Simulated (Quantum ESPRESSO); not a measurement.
## DyIn3: a ladder in the form of the Hubbard term

One start of DyIn3 is run at each rung of the form of the Hubbard term.

Program: Quantum ESPRESSO 7.5. Level of theory: PBE with U = 6 eV on Dy f (atomic projectors); plane waves with SSSP 1.3 efficiency PBE potentials, no spin-orbit coupling (settings of the first rung). Results are calculated unless marked as measured.

### 1. The structure

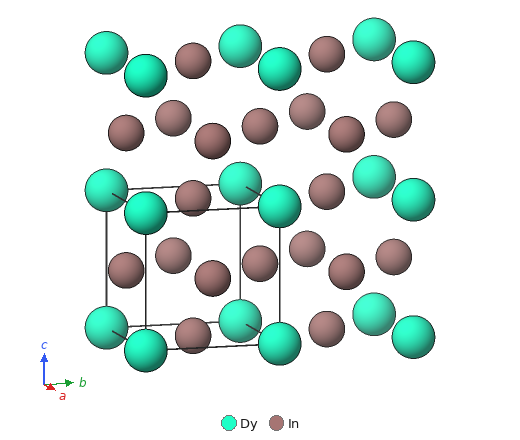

Start, viewed slightly off an axis; dysprosium teal, indium brown. 1×2×2 cells are drawn. Some periodic images of atoms are drawn too.

The cell comes from Materials Project 2023-11-01, a database of computed structures, and need not be the stable phase.

### 2. Rung 1, start ferro +

The input, pw.in:

```
&CONTROL
  calculation = 'scf'
  prefix = 'pwscf'
  outdir = './tmp'
  pseudo_dir = './pseudo'
  disk_io = 'nowf'
  tprnfor = .true.
  tstress = .true.
/
&SYSTEM
  ibrav = 0
  celldm(1) = 8
  nat = 4
  ntyp = 2
  ecutwfc = 50
  ecutrho = 400
  nbnd = 41
  occupations = 'smearing'
  smearing = 'fd'
  degauss = 0.00367493
  nspin = 2
  starting_magnetization(1) = 0.25
  starting_magnetization(2) = 0
/
&ELECTRONS
  conv_thr = 8d-09
  electron_maxstep = 150
  mixing_beta = 0.3
  diagonalization = 'cg'
/
ATOMIC_SPECIES
Dy    162.5000 Dy.paw.z_20.atompaw.wentzcovitch.v1.2.upf
In    114.8180 In.pbe-dn-rrkjus_psl.0.2.2.UPF
CELL_PARAMETERS alat
   1.0892777563425    0.0000000000000    0.0000000000000
   0.0000000000000    1.0892777563425    0.0000000000000
   0.0000000000000    0.0000000000000    1.0892777563425
ATOMIC_POSITIONS crystal
Dy      0.0000000000    0.0000000000    0.0000000000
In      0.5000000000    0.0000000000    0.5000000000
In      0.0000000000    0.5000000000    0.5000000000
In      0.5000000000    0.5000000000    0.0000000000
K_POINTS automatic
6 6 6 0 0 0
HUBBARD {atomic}
U Dy-4f 6.0000
```

The run is started by

```console
$ OMP_NUM_THREADS=1 mpirun -n 2 pw.x -nk 2 -in pw.in > pw.out
```

The log of the run:

```text
Program PWSCF v.7.5 starts

     file Dy.paw.z_20.atompaw.wentzcovitch.v1.2.upf: wavefunction(s)  6S 0P 5D 0D 4F 0F renormalized
     file In.pbe-dn-rrkjus_psl.0.2.2.UPF: wavefunction(s)  5S renormalized
     Message from routine setup:
     using ibrav=0 with symmetry is DISCOURAGED, use correct ibrav instead

     K-points division:     npool     =       2
     Subspace diagonalization in iterative solution of the eigenvalue problem:

     bravais-lattice index     =            0
     lattice parameter (alat)  =       8.0000  a.u.
     unit-cell volume          =     661.7377 (a.u.)^3
     number of atoms/cell      =            4
     number of atomic types    =            2
     number of electrons       =        59.00
     number of Kohn-Sham states=           41
     kinetic-energy cutoff     =      50.0000  Ry
     charge density cutoff     =     400.0000  Ry
     scf convergence threshold =      8.0E-09
     mixing beta               =       0.3000
     number of iterations used =            8  plain     mixing
     Exchange-correlation= PBE
                           (   1   4   3   4   0   0   0)
     Hubbard projectors: atomic
     Hubbard parameters of DFT+U (Dudarev formulation) in eV:
     U(Dy-4f) =  6.0000

     Internal variables: lda_plus_u =T, lda_plus_u_kind = 0

     Internal variables: orbital_resolved =F, hub_pot_fix =F, apply_U = F

     celldm(1)=   8.000000  celldm(2)=   0.000000  celldm(3)=   0.000000
     celldm(4)=   0.000000  celldm(5)=   0.000000  celldm(6)=   0.000000

     crystal axes: (cart. coord. in units of alat)
               a(1) = (   1.089278   0.000000   0.000000 )
               a(2) = (   0.000000   1.089278   0.000000 )
               a(3) = (   0.000000   0.000000   1.089278 )

     reciprocal axes: (cart. coord. in units 2 pi/alat)
               b(1) = (  0.918039  0.000000  0.000000 )
               b(2) = (  0.000000  0.918039  0.000000 )
               b(3) = (  0.000000  0.000000  0.918039 )

     PseudoPot. # 1 for Dy read from file:
     Dy.paw.z_20.atompaw.wentzcovitch.v1.2.upf
     Pseudo is Projector augmented-wave + core cor, Zval = 20.0

     PseudoPot. # 2 for In read from file:
     In.pbe-dn-rrkjus_psl.0.2.2.UPF
     Pseudo is Ultrasoft + core correction, Zval = 13.0

     atomic species   valence    mass     pseudopotential
     Dy               20.00   162.50000     Dy( 1.00)
     In               13.00   114.81800     In( 1.00)

     Starting magnetic structure
     atomic species   magnetization
     Dy              0.250
     In              0.000

     48 Sym. Ops., with inversion, found

   Cartesian axes

     site n.     atom                  positions (alat units)
         1        Dy     tau(   1) = (   0.0000000   0.0000000   0.0000000  )
         2        In     tau(   2) = (   0.5446389   0.0000000   0.5446389  )
         3        In     tau(   3) = (   0.0000000   0.5446389   0.5446389  )
         4        In     tau(   4) = (   0.5446389   0.5446389   0.0000000  )

     number of k points=    20  Fermi-Dirac smearing, width (Ry)=  0.0037
                       cart. coord. in units 2pi/alat
        k(    1) = (   0.0000000   0.0000000   0.0000000), wk =   0.0046296
        k(    2) = (   0.0000000   0.0000000   0.1530066), wk =   0.0277778
        k(    3) = (   0.0000000   0.0000000   0.3060132), wk =   0.0277778
        k(    4) = (   0.0000000   0.0000000  -0.4590197), wk =   0.0138889
        k(    5) = (   0.0000000   0.1530066   0.1530066), wk =   0.0555556
        [... 15 further k-points ...]

     Dense  grid:    89199 G-vectors     FFT dimensions: (  60,  60,  60)

     Smooth grid:    31463 G-vectors     FFT dimensions: (  40,  40,  40)

     Generating pointlists ...
     new r_m :   0.3177 (alat units)  2.5418 (a.u.) for type    1
     new r_m :   0.3177 (alat units)  2.5418 (a.u.) for type    2

     Initial potential from superposition of free atoms

     starting charge      58.9850, renormalised to      59.0000

     STARTING HUBBARD OCCUPATIONS:

     =================== HUBBARD OCCUPATIONS ===================
     ------------------------ ATOM    1 ------------------------
     Tr[ns(  1)] (up, down, total) =   7.00000  2.00000  9.00000
     Atomic magnetic moment for atom   1 =   5.00000
     [... lines left out ...]
     Number of occupied Hubbard levels =    9.0000

     Atomic wfc used for Hubbard projectors are NOT orthogonalized

     Starting wfcs are   59 randomized atomic wfcs
     Checking if some PAW data can be deallocated...

     Self-consistent Calculation

     iteration #  1     ecut=    50.00 Ry     beta= 0.30
     CG style diagonalization
     ethr =  1.00E-02,  avg # of iterations =  2.2

     =================== HUBBARD OCCUPATIONS ===================
     ------------------------ ATOM    1 ------------------------
     Tr[ns(  1)] (up, down, total) =   7.01167  4.94685 11.95852
     Atomic magnetic moment for atom   1 =   2.06482
     [... lines left out ...]
     Number of occupied Hubbard levels =   11.9585

     total energy              =   -1208.58092362 Ry
     estimated scf accuracy    <       4.74532562 Ry

     total magnetization       =     2.74 Bohr mag/cell
     absolute magnetization    =     2.75 Bohr mag/cell

     iteration #  2     ecut=    50.00 Ry     beta= 0.30
     CG style diagonalization
     ethr =  8.04E-03,  avg # of iterations =  3.3

     total energy              =   -1207.87452797 Ry
     estimated scf accuracy    <      64.53269860 Ry

     total magnetization       =     0.54 Bohr mag/cell
     absolute magnetization    =     0.85 Bohr mag/cell

     [... further iterations left out ...]

     iteration # 40     ecut=    50.00 Ry     beta= 0.30
     CG style diagonalization
     ethr =  3.72E-09,  avg # of iterations =  3.9

     total energy              =   -1211.79737181 Ry
     estimated scf accuracy    <       0.00000045 Ry

     total magnetization       =     4.36 Bohr mag/cell
     absolute magnetization    =     4.46 Bohr mag/cell

     iteration # 41     ecut=    50.00 Ry     beta= 0.30
     CG style diagonalization
     ethr =  7.65E-10,  avg # of iterations =  5.0

     Magnetic moment per site  (integrated on atomic sphere of radius R)
     atom   1 (R=0.318)  charge= 18.2819  magn=  4.3627
     atom   2 (R=0.318)  charge= 11.8302  magn= -0.0044
     atom   3 (R=0.318)  charge= 11.8302  magn= -0.0044
     atom   4 (R=0.318)  charge= 11.8302  magn= -0.0044

     End of self-consistent calculation

     =================== HUBBARD OCCUPATIONS ===================
     ------------------------ ATOM    1 ------------------------
     Tr[ns(  1)] (up, down, total) =   6.99183  2.66627  9.65810
     Atomic magnetic moment for atom   1 =   4.32555
     [... lines left out ...]
     Number of occupied Hubbard levels =    9.6581

     [... lines left out ...]
     the Fermi energy is    12.2438 ev

!    total energy              =   -1211.79737370 Ry
     estimated scf accuracy    <          5.3E-09 Ry
     smearing contrib. (-TS)   =      -0.00272352 Ry
     internal energy E=F+TS    =   -1211.79465018 Ry

     The total energy is F=E-TS. E is the sum of the following terms:
     one-electron contribution =    -283.11663626 Ry
     hartree contribution      =     189.10274282 Ry
     xc contribution           =    -171.22842407 Ry
     ewald contribution        =    -467.37840881 Ry
     Hubbard energy            =       0.06955324 Ry
     one-center paw contrib.   =    -479.24347712 Ry

     total magnetization       =     4.36 Bohr mag/cell
     absolute magnetization    =     4.46 Bohr mag/cell

     convergence has been achieved in  41 iterations

     Forces acting on atoms (cartesian axes, Ry/au):

     atom    1 type  1   force =     0.00000000    0.00000000    0.00000000
     atom    2 type  2   force =     0.00000000    0.00000000    0.00000000
     atom    3 type  2   force =     0.00000000    0.00000000    0.00000000
     atom    4 type  2   force =     0.00000000    0.00000000    0.00000000

     Total force =     0.000000     Total SCF correction =     0.000000

     Computing stress (Cartesian axis) and pressure

          total   stress  (Ry/bohr**3)                   (kbar)     P=       40.65
   0.00027632   0.00000000   0.00000000           40.65        0.00        0.00
   0.00000000   0.00027632   0.00000000            0.00       40.65        0.00
   0.00000000   0.00000000   0.00027632            0.00        0.00       40.65

=------------------------------------------------------------------------------=
   JOB DONE.
=------------------------------------------------------------------------------=
```

Run time: 6.7 min. Hardware: 2 MPI ranks of Arm Neoverse V2, shared host; peak memory 1.1 GiB.

Spin moment in the atom's sphere by atom:

```csv
atom,spin moment in the atom's sphere (μB)
Dy1,4.36
In2,0.00
In3,0.00
In4,0.00
```

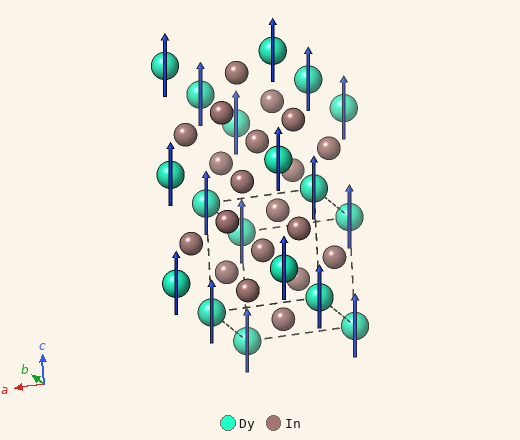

Spin moment in the atom's sphere as arrows, the longest 4.36 μB. Up and down stand for the sign. Arrows give size and sign along the axis of quantisation, drawn up and down the page. 1×2×2 cells are drawn. Some periodic images of atoms are drawn too.

This step gave:

- magnetization: 4.363 μB
- final state: ferromagnetic

### 3. Rung 2, start ferro +

pw.in: that of step 2 with these lines changed.

```diff
@@ -6,4 +6,2 @@
   disk_io = 'nowf'
-  tprnfor = .true.
-  tstress = .true.
 /
@@ -44,3 +42,3 @@
 6 6 6 0 0 0
-HUBBARD {atomic}
+HUBBARD {norm-atomic}
 U Dy-4f 6.0000
```

The log of the run:

```text
     [... lines left out ...]
Program PWSCF v.7.5 starts
     [... lines left out ...]
     number of atoms/cell      =            4
     [... lines left out ...]
     number of electrons       =        59.00
     number of Kohn-Sham states=           41
     kinetic-energy cutoff     =      50.0000  Ry
     charge density cutoff     =     400.0000  Ry
     scf convergence threshold =      8.0E-09
     [... lines left out ...]
     48 Sym. Ops., with inversion, found
     [... lines left out ...]
     number of k points=    20  Fermi-Dirac smearing, width (Ry)=  0.0037
     [... lines left out ...]
     iteration # 59     ecut=    50.00 Ry     beta= 0.30
     [... lines left out ...]
     Magnetic moment per site  (integrated on atomic sphere of radius R)
     atom   1 (R=0.318)  charge= 18.2809  magn=  4.3658
     atom   2 (R=0.318)  charge= 11.8303  magn= -0.0043
     atom   3 (R=0.318)  charge= 11.8303  magn= -0.0043
     atom   4 (R=0.318)  charge= 11.8303  magn= -0.0043
     [... lines left out ...]
     Tr[ns(  1)] (up, down, total) =   6.97788  2.65830  9.63617
     [... lines left out ...]
     the Fermi energy is    12.2452 ev
!    total energy              =   -1211.79338064 Ry
     estimated scf accuracy    <          1.4E-09 Ry
     smearing contrib. (-TS)   =      -0.00274253 Ry
     [... lines left out ...]
     total magnetization       =     4.37 Bohr mag/cell
     absolute magnetization    =     4.46 Bohr mag/cell
     convergence has been achieved in  59 iterations
```

Run time: 9.6 min. Hardware: 2 MPI ranks; peak memory 1.1 GiB.

Spin moment in the atom's sphere by atom:

```
atom  spin moment in the atom's sphere (μB)
 Dy1                                   4.37
 In2                                   0.00
 In3                                   0.00
 In4                                   0.00
```

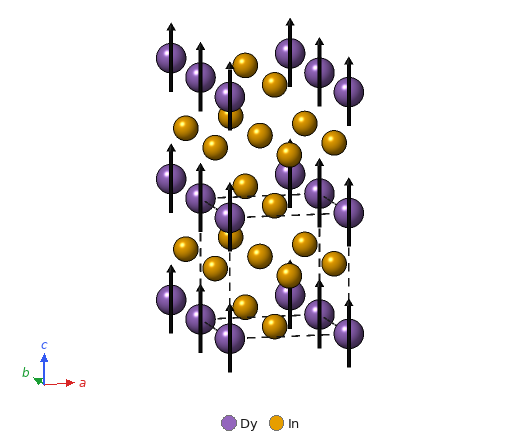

Spin moment in the atom's sphere as arrows, the longest 4.37 μB. Up and down stand for the sign. Arrows give size and sign along the axis of quantisation, drawn up and down the page. 1×2×2 cells are drawn. Some periodic images of atoms are drawn too.

This step gave:

```
magnetization : 4.367 μB
final state   : ferromagnetic
```

### 4. Rung 3, start ferro +

pw.in: that of step 3 with these lines changed.

```diff
@@ -6,2 +6,4 @@
   disk_io = 'nowf'
+  tprnfor = .true.
+  tstress = .true.
 /
@@ -42,3 +44,3 @@
 6 6 6 0 0 0
-HUBBARD {norm-atomic}
+HUBBARD {ortho-atomic}
 U Dy-4f 6.0000
```

The log of the run:

```text
     [... lines left out ...]
Program PWSCF v.7.5 starts
     [... lines left out ...]
     number of atoms/cell      =            4
     [... lines left out ...]
     number of electrons       =        59.00
     number of Kohn-Sham states=           41
     kinetic-energy cutoff     =      50.0000  Ry
     charge density cutoff     =     400.0000  Ry
     scf convergence threshold =      8.0E-09
     [... lines left out ...]
     48 Sym. Ops., with inversion, found
     [... lines left out ...]
     number of k points=    20  Fermi-Dirac smearing, width (Ry)=  0.0037
     [... lines left out ...]
     iteration # 32     ecut=    50.00 Ry     beta= 0.30
     [... lines left out ...]
     Magnetic moment per site  (integrated on atomic sphere of radius R)
     atom   1 (R=0.318)  charge= 18.2852  magn=  4.3369
     atom   2 (R=0.318)  charge= 11.8288  magn= -0.0051
     atom   3 (R=0.318)  charge= 11.8288  magn= -0.0051
     atom   4 (R=0.318)  charge= 11.8288  magn= -0.0051
     [... lines left out ...]
     Tr[ns(  1)] (up, down, total) =   6.96526  2.68078  9.64604
     [... lines left out ...]
     the Fermi energy is    12.2321 ev
!    total energy              =   -1211.79111031 Ry
     estimated scf accuracy    <          7.3E-09 Ry
     smearing contrib. (-TS)   =      -0.00252462 Ry
     [... lines left out ...]
     total magnetization       =     4.33 Bohr mag/cell
     absolute magnetization    =     4.43 Bohr mag/cell
     convergence has been achieved in  32 iterations
     [... lines left out ...]
     Total force =     0.000000     Total SCF correction =     0.000000
     [... lines left out ...]
          total   stress  (Ry/bohr**3)                   (kbar)     P=       48.20
     [... lines left out ...]
```

Elapsed: 6.2 min, on 2 MPI ranks; peak memory 1.1 GiB; 12 min of CPU time.

Read from the output:

```yaml
magnetization: 4.332 μB
final_state: ferromagnetic
largest_moment: 4.337 μB
```

### 5. Rung 4, start ferro +

pw.in: that of step 4 with these lines changed.

```diff
@@ -44,3 +44,4 @@
 6 6 6 0 0 0
-HUBBARD {ortho-atomic}
-U Dy-4f 6.0000
+HUBBARD {atomic}
+U Dy-4f 6.7000
+J0 Dy-4f 0.7000
```

The log of the run:

```text
     [... lines left out ...]
Program PWSCF v.7.5 starts
     [... lines left out ...]
     number of atoms/cell      =            4
     [... lines left out ...]
     number of electrons       =        59.00
     number of Kohn-Sham states=           41
     kinetic-energy cutoff     =      50.0000  Ry
     charge density cutoff     =     400.0000  Ry
     scf convergence threshold =      8.0E-09
     [... lines left out ...]
     48 Sym. Ops., with inversion, found
     [... lines left out ...]
     number of k points=    20  Fermi-Dirac smearing, width (Ry)=  0.0037
     [... lines left out ...]
     iteration # 39     ecut=    50.00 Ry     beta= 0.30
     [... lines left out ...]
     Magnetic moment per site  (integrated on atomic sphere of radius R)
     atom   1 (R=0.318)  charge= 18.2321  magn=  4.5386
     atom   2 (R=0.318)  charge= 11.8345  magn=  0.0013
     atom   3 (R=0.318)  charge= 11.8345  magn=  0.0013
     atom   4 (R=0.318)  charge= 11.8345  magn=  0.0013
     [... lines left out ...]
     Tr[ns(  1)] (up, down, total) =   7.00150  2.52268  9.52418
     [... lines left out ...]
     the Fermi energy is    12.3137 ev
!    total energy              =   -1211.66396288 Ry
     estimated scf accuracy    <          1.2E-09 Ry
     smearing contrib. (-TS)   =      -0.00367956 Ry
     [... lines left out ...]
     total magnetization       =     4.57 Bohr mag/cell
     absolute magnetization    =     4.64 Bohr mag/cell
     convergence has been achieved in  39 iterations
     [... lines left out ...]
     Total force =     0.000000     Total SCF correction =     0.000000
     [... lines left out ...]
          total   stress  (Ry/bohr**3)                   (kbar)     P=       35.94
     [... lines left out ...]
```

Elapsed: 7 min, on 2 MPI ranks; peak memory 1.1 GiB; 14 min of CPU time.

This step gave:

```
magnetization  : 4.575 μB
final state    : ferromagnetic
largest moment : 4.539 μB
```

### 6. Rung 5, start ferro +

pw.in: that of step 5 with these lines changed.

```diff
@@ -6,4 +6,2 @@
   disk_io = 'nowf'
-  tprnfor = .true.
-  tstress = .true.
 /
@@ -46,2 +44,2 @@
 U Dy-4f 6.7000
-J0 Dy-4f 0.7000
+J Dy-4f 0.7000
```

The log of the run:

```text
     [... lines left out ...]
Program PWSCF v.7.5 starts
     [... lines left out ...]
     number of atoms/cell      =            4
     [... lines left out ...]
     number of electrons       =        59.00
     number of Kohn-Sham states=           41
     kinetic-energy cutoff     =      50.0000  Ry
     charge density cutoff     =     400.0000  Ry
     scf convergence threshold =      8.0E-09
     [... lines left out ...]
     48 Sym. Ops., with inversion, found
     [... lines left out ...]
     number of k points=    20  Fermi-Dirac smearing, width (Ry)=  0.0037
     [... lines left out ...]
     iteration # 72     ecut=    50.00 Ry     beta= 0.30
     [... lines left out ...]
     Magnetic moment per site  (integrated on atomic sphere of radius R)
     atom   1 (R=0.318)  charge= 18.2791  magn=  4.3716
     atom   2 (R=0.318)  charge= 11.8305  magn= -0.0040
     atom   3 (R=0.318)  charge= 11.8305  magn= -0.0040
     atom   4 (R=0.318)  charge= 11.8305  magn= -0.0040
     [... lines left out ...]
     Tr[ns(  1)] (up, down, total) =   6.99228  2.65888  9.65117
     [... lines left out ...]
     the Fermi energy is    12.2476 ev
!    total energy              =   -1211.79347344 Ry
     estimated scf accuracy    <          5.3E-09 Ry
     smearing contrib. (-TS)   =      -0.00278317 Ry
     [... lines left out ...]
     total magnetization       =     4.37 Bohr mag/cell
     absolute magnetization    =     4.46 Bohr mag/cell
     convergence has been achieved in  72 iterations
```

Wall time 12 min (2 MPI ranks); peak memory 1.1 GiB.

Read from the output:

- magnetization: 4.374 μB
- final state: ferromagnetic
- largest moment: 4.372 μB

### 7. Side by side

Ladder, by row:

| rung | U | state from the first start | moment, first (μB) | CPU time (s) |
| --- | --- | --- | --- | --- |
| 1 | Dy f U 6.0 Dudarev atomic | ferromagnetic | 4.363 | 809.1 |
| 2 | Dy f U 6.0 Dudarev norm-atomic | ferromagnetic | 4.366 | 1152 |
| 3 | Dy f U 6.0 Dudarev ortho-atomic | ferromagnetic | 4.337 | 739.6 |
| 4 | Dy f U 6.7 J 0.7 with J0 atomic | ferromagnetic | 4.539 | 835.2 |
| 5 | Dy f U 6.7 J 0.7 Liechtenstein atomic | ferromagnetic | 4.372 | 1437 |

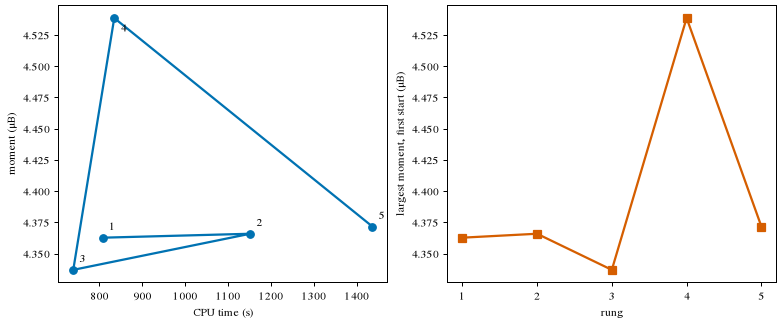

Result against cost, rungs numbered as in the table, and the moment by rung.

### 8. Outcome

- range of the largest moment, first start: 4.34 to 4.54 μB
- range of CPU time: 12 min to 24 min

**Reading.** At one U the projectors alone (rungs 1, 2 and 3) move the moment of the first start from 4.337 to 4.366 μB. The last rungs raise U by J and add J in two forms, which give 4.54 and 4.37 μB. Open 4f shells have many stationary orbital fillings, so the state need not be the lowest, and spin-only moments miss the orbital part.

[Logs and program files are shortened in this print: banners, set-up blocks, solver, clock and traceback lines can be left out without a mark of their own.]

[Logs are printed without paths, hosts, clocks, repeated set-up lines and the standing remarks that a program may print on its own settings, such as how far it seeks lower states.]

[Hosts, paths, dates, database ids (printed as entryN), source tags and the programs' standing remarks are cut or masked in the printed files.]

[Where a cell is said to come from a database of computed structures, the database is the Materials Project.]
